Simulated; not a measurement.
# AlSi (quartet): one geometry, many settings

Aim: run AlSi (quartet) at one geometry under a spread of methods and options, and see what each costs and gives.

The runs use an electronic-structure code, Gaussian basis; the settings change from run to run.

16 further runs of the same task are left out: 7 that didn't finish, 9 set aside as unsound or not needed. Runs told in other sessions of the task aren't counted.

**1. The geometry**

The geometry is a PBE0/def2-TZVP stationary point (not a proven minimum).

2 atoms, charge 0, spin multiplicity 4.

Atoms are counted from 1 here; the program's logs count them from 0.

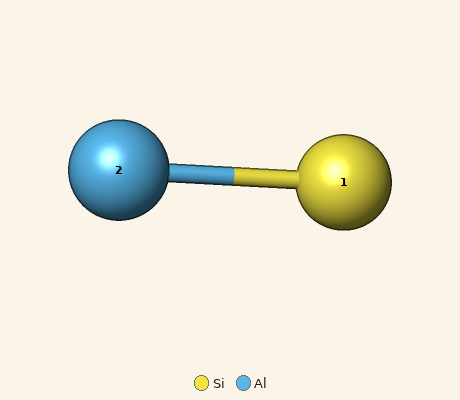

The geometry (silicon yellow, aluminium blue); atoms are numbered from 1 in the order of the file.

**2. BCCD(T) on ROHF/def2-SVPD**

in.yaml

```yaml
crystal:
  periodic: [false, false, false]
  atoms:
    - {symbol: Si, position_ang: [0.000000, 0.000000, 0.000000]}
    - {symbol: Al, position_ang: [0.000000, 0.000000, 2.416200]}
basis:
  gaussian: {orbitals: def2-SVPD}
magnetization: {spin_polarized: false, initial_magnetization: 3}
correlation: {method: bccd_t, electrons: outside_noble_gas}
```

The run is started by

```
dft run in.yaml --threads 1 --pin off --events-out ev --progress --plain --max-ram 2393MiB
```

What it wrote, shortened:

```text
Functional definition: HF
  name "HF"
  cite "Fock, Z. Phys. 61, 126 (1930) doi:10.1007/BF01340294"
  parent pbe
[...]
442 factors; integrals over basis functions are off by at most 9.5e-4 eV
[...]
mean field -14438.44522664 eV, -530.6030753493 hartree, gradient 5.8e-6 eV, S^2 3.750000; 5 other end points of the search recorded, 0 dependent functions left out
[...]
determinant -14438.44522664 eV, -530.6030753493 hartree, with singles and doubles -14442.13170558 eV, -530.7385509516 hartree
determinant -14436.13686266 eV, -530.5182445378 hartree, with singles and doubles -14439.51439113 eV, -530.6423664196 hartree
determinant -14435.87526522 eV, -530.5086310092 hartree, with singles and doubles -14439.68610564 eV, -530.6486768116 hartree
determinant -14435.34833648 eV, -530.4892667351 hartree, with singles and doubles -14439.11010450 eV, -530.6275091599 hartree
10 core orbitals not correlated: weight in the atoms' cores, before any rotation towards them, 1.000 or more for the frozen orbitals, at most 0.000 for the correlated occupied ones
reference -14438.44522664 eV, -530.6030753493 hartree; 5, 2 occupied and 33, 36 virtual orbitals, 442 factors
second order -2.85522396 eV of doubles, -0.03010563 eV of singles
cycle   1  -3.66461382 eV  change   -5.7e-2 eV  update   2.0e-2
[...]
cycle  11  -3.65765868 eV  change    8.1e-7 eV  update   5.7e-6
perturbative correction -0.19267770 eV, -0.0070807748 hartree
Total energy: -14442.29556302 eV, -530.7445726013 hartree
```

Wall time 4.2 s (1 thread of Arm Neoverse N1, shared host).

From the report: correlation -3.8503 eV; largest double amplitude 0.07.

**3. CCSDT(Q) on UHF/def2-mTZVP**

in.yaml

```yaml
crystal:
  periodic: [false, false, false]
  atoms:
    - {symbol: Si, position_ang: [0.000000, 0.000000, 0.000000]}
    - {symbol: Al, position_ang: [0.000000, 0.000000, 2.416200]}
basis:
  gaussian: {orbitals: def2-mTZVP}
magnetization: {spin_polarized: true, initial_magnetization: 3}
correlation: {method: ccsdt_q, electrons: outside_noble_gas}
scf: {lower_state_search: off}
output: {forces: true}
```

The command is unchanged.

What it wrote, shortened:

```text
Functional definition: HF
  name "HF"
  cite "Fock, Z. Phys. 61, 126 (1930) doi:10.1007/BF01340294"
  parent pbe
[...]
633 factors; integrals over basis functions are off by at most 1.3e-7 eV
[...]
mean field -14443.16928440 eV, -530.7766812700 hartree, gradient 2.2e-6 eV, S^2 3.766664; 0 other end points of the search recorded, 0 dependent functions left out
10 core orbitals not correlated: weight in the atoms' cores, before any rotation towards them, 1.000 or more for the frozen orbitals, at most 0.000 for the correlated occupied ones
reference -14443.16928440 eV, -530.7766812700 hartree; 5, 2 occupied and 29, 32 virtual orbitals, 633 factors
second order -2.35695019 eV of doubles, -0.00000000 eV of singles
cycle   1  -2.82389959 eV  change   -4.7e-1 eV  update   9.0e-2
[...]
cycle  17  -3.27542280 eV  change   -3.5e-7 eV  update   2.1e-7
perturbative correction -0.00903078 eV, -0.0003318749 hartree
[...]
Total energy: -14446.45373798 eV, -530.8973827126 hartree
Atom 0 at     0.000000     0.000000     0.000000 Å, force    -0.000000    -0.000000    -0.119279 eV/Å
Atom 1 at     0.000000     0.000000     2.416200 Å, force     0.000000     0.000000     0.119279 eV/Å
Dipole moment:    -0.000000    -0.000000     0.305869 e Å
Checks for a lower state left out: starts, cluster_reference, orbital_swaps, neighbouring_geometries, increment
```

Wall time 70 s (1 thread of Arm Neoverse N1, shared host); peak memory 0.6 GiB.

From the report: ⟨S²⟩ of the determinant 3.767 (pure quartet: 3.75); correlation -3.2845 eV; T1 0.046; largest double amplitude 0.11.

**4. BCCD(T)/cc-pVDZ**

in.yaml

```yaml
crystal:
  periodic: [false, false, false]
  atoms:
    - {symbol: Si, position_ang: [0.000000, 0.000000, 0.000000]}
    - {symbol: Al, position_ang: [0.000000, 0.000000, 2.416200]}
basis:
  gaussian: {orbitals: cc-pVDZ}
magnetization: {spin_polarized: true, initial_magnetization: 3}
hamiltonian: {xc: {name: PBE0}}
correlation: {method: bccd_t, electrons: all}
scf: {omitted_lower_state_checks: [cluster_reference]}
output: {forces: true}
```

The command is unchanged.

What it wrote, shortened:

```text
Functional definition: PBE0
  name "PBE0"
  cite "Adamo & Barone, J. Chem. Phys. 110, 6158 (1999) doi:10.1063/1.478522"
  cite "Perdew, Burke & Ernzerhof, Phys. Rev. Lett. 77, 3865 (1996) doi:10.1103/PhysRevLett.77.3865"
  parent pbe
[...]
367 factors; integrals over basis functions are off by at most 7.1e-4 eV
[...]
mean field -14465.24918835 eV, -531.5881027737 hartree, gradient 1.3e-6 eV, S^2 3.753339; 0 other end points of the search recorded, 0 dependent functions left out
reference -14443.08317691 eV, -530.7735168779 hartree; 15, 12 occupied and 21, 24 virtual orbitals, 367 factors
second order -3.23796166 eV of doubles, -0.14605691 eV of singles
cycle   1  -3.79055455 eV  change   -4.1e-1 eV  update   7.4e-2
[...]
cycle  14  -3.99788660 eV  change    1.1e-6 eV  update   8.1e-7
perturbative correction -0.18126803 eV, -0.0066614773 hartree
[...]
Total energy: -14447.26233154 eV, -530.9270979778 hartree
Atom 0 at     0.000000     0.000000     0.000000 Å, force    -0.000000    -0.000000    -0.323092 eV/Å
Atom 1 at     0.000000     0.000000     2.416200 Å, force    -0.000000    -0.000000     0.323092 eV/Å
Dipole moment:    -0.000000    -0.000000     0.242937 e Å
Checks for a lower state left out: cluster_reference
```

It took 18 s on 1 thread of Arm Neoverse N1, shared host.

From the report: ⟨S²⟩ of the determinant 3.753 (pure quartet: 3.75); correlation -4.1792 eV; largest double amplitude 0.08.

**5. NEVPT4(SD)(3,4)/cc-pVDZ**

in.yaml

```yaml
crystal:
  periodic: [false, false, false]
  atoms:
    - {symbol: Si, position_ang: [0.000000, 0.000000, 0.000000]}
    - {symbol: Al, position_ang: [0.000000, 0.000000, 2.416200]}
basis:
  gaussian: {orbitals: cc-pVDZ, point_charges: [{charge: -1.00, position_ang: [4.887, 0.140, -0.441]}]}
magnetization: {spin_polarized: false, initial_magnetization: 3}
correlation: {method: fic_nevpt4_sd, electrons: valence, active_space: {window: {electrons: 3, orbitals: 4}, states: [{multiplicity: 4, weights: [1, 0.5]}], root: 0}}
```

The command is unchanged.

What it wrote:

```text
Functional definition: HF
  name "HF"
  cite "Fock, Z. Phys. 61, 126 (1930) doi:10.1007/BF01340294"
  parent pbe
  exchange = exact_x
  correlation = 0
659 factors; integrals over basis functions are off by at most 1.1e-7 eV
mean field evaluation 1: about -14442.8264 eV, gradient 3.7e0 eV
mean field evaluation 2: about -14442.9156 eV, gradient 4.0e0 eV
mean field evaluation 4: about -14443.2232 eV, gradient 7.2e-1 eV
mean field evaluation 8: about -14443.2551 eV, gradient 2.6e-1 eV
mean field evaluation 16: about -14443.2638 eV, gradient 2.1e-6 eV
mean field -14443.26381536 eV, -530.7801552188 hartree, gradient 2.6e-6 eV, S^2 3.750000; 2 other end points of the search recorded, 0 dependent functions left out
reference -14443.26381536 eV, -530.7801552188 hartree; 15, 12 occupied and 21, 24 virtual orbitals, 659 factors
state -14443.17008041 eV, -530.7767105229 hartree
state -14440.79896909 eV, -530.6895737888 hartree
state -14443.17008041 eV, -530.7767105229 hartree; corrected -14446.99791049 eV, -530.9173806836 hartree
state -14440.79896909 eV, -530.6895737888 hartree; corrected -14444.64368983 eV, -530.8308646701 hartree
Total energy: -14446.99791049 eV, -530.9173806836 hartree
```

Run time: 1.9 s. Hardware: 1 thread of Arm Neoverse N1, shared host.

From the report: 4 determinants; active occupations (of the averaged states) 1.00, 1.00, 0.67, 0.33.

**6. NEVPT2(3,6)/def2-SVP**

in.yaml

```yaml
crystal:
  periodic: [false, false, false]
  atoms:
    - {symbol: Si, position_ang: [0.000000, 0.000000, 0.000000]}
    - {symbol: Al, position_ang: [0.000000, 0.000000, 2.416200]}
basis:
  gaussian: {orbitals: def2-SVP}
magnetization: {spin_polarized: false, initial_magnetization: 3}
correlation: {method: sc_nevpt2, electrons: outside_noble_gas, active_space: {window: {electrons: 3, orbitals: 6}}}
accuracy: high
output: {forces: true}
```

The command is unchanged.

What it wrote, shortened:

```text
Functional definition: HF
  name "HF"
  cite "Fock, Z. Phys. 61, 126 (1930) doi:10.1007/BF01340294"
  parent pbe
[...]
561 factors; integrals over basis functions are off by at most 3.6e-9 eV
[...]
mean field -14438.35567672 eV, -530.5997844505 hartree, gradient 2.9e-8 eV, S^2 3.750000; 2 other end points of the search recorded, 0 dependent functions left out
reference -14438.35567672 eV, -530.5997844505 hartree; 15, 12 occupied and 21, 24 virtual orbitals, 561 factors
state -14438.62895843 eV, -530.6098273680 hartree
state -14438.62895843 eV, -530.6098273680 hartree; corrected -14441.11216812 eV, -530.7010836408 hartree
[...]
Total energy: -14441.11216812 eV, -530.7010836408 hartree
Atom 0 at     0.000000     0.000000     0.000000 Å, force     0.000000     0.000000    -0.108756 eV/Å
Atom 1 at     0.000000     0.000000     2.416200 Å, force    -0.000000    -0.000000     0.108756 eV/Å
Dipole moment:     0.000000     0.000000     0.278128 e Å
```

Run time: 2.3 s. Hardware: 1 thread of Arm Neoverse N1, shared host.

From the report: 8 determinants; active occupations 0.99, 0.99, 0.99, 0.01, 0.01, 0.01.

**7. The runs in one table**

```tsv
level	correlated	functions	energy (eV)	time
BCCD(T) on ROHF/def2-SVPD	outside noble gas	48	-14442.2956	4.2 s
CCSDT(Q) on UHF/def2-mTZVP	outside noble gas	44	-14446.4537	70 s
BCCD(T)/cc-pVDZ (on PBE0 orbitals)	all	36	-14447.2623	18 s
NEVPT4(SD)(3,4)/cc-pVDZ (lowest root of an average, beside a point charge)	valence	36	-14446.9979	1.9 s
NEVPT2(3,6)/def2-SVP	outside noble gas	36	-14441.1122	2.3 s
```

**8. Outcome**

```
quantity                                                                              value
    runs                                                                                  5
quickest  NEVPT4(SD)(3,4)/cc-pVDZ (lowest root of an average, beside a point charge), 1.9 s
 slowest                                                   CCSDT(Q) on UHF/def2-mTZVP, 70 s
```

Total energies in different bases, with other cores or another treatment of relativity can't be set against each other. CCSDT(Q) on UHF/def2-mTZVP took 37 times as long as NEVPT4(SD)(3,4)/cc-pVDZ (lowest root of an average, beside a point charge); the jobs differ in more than the method.
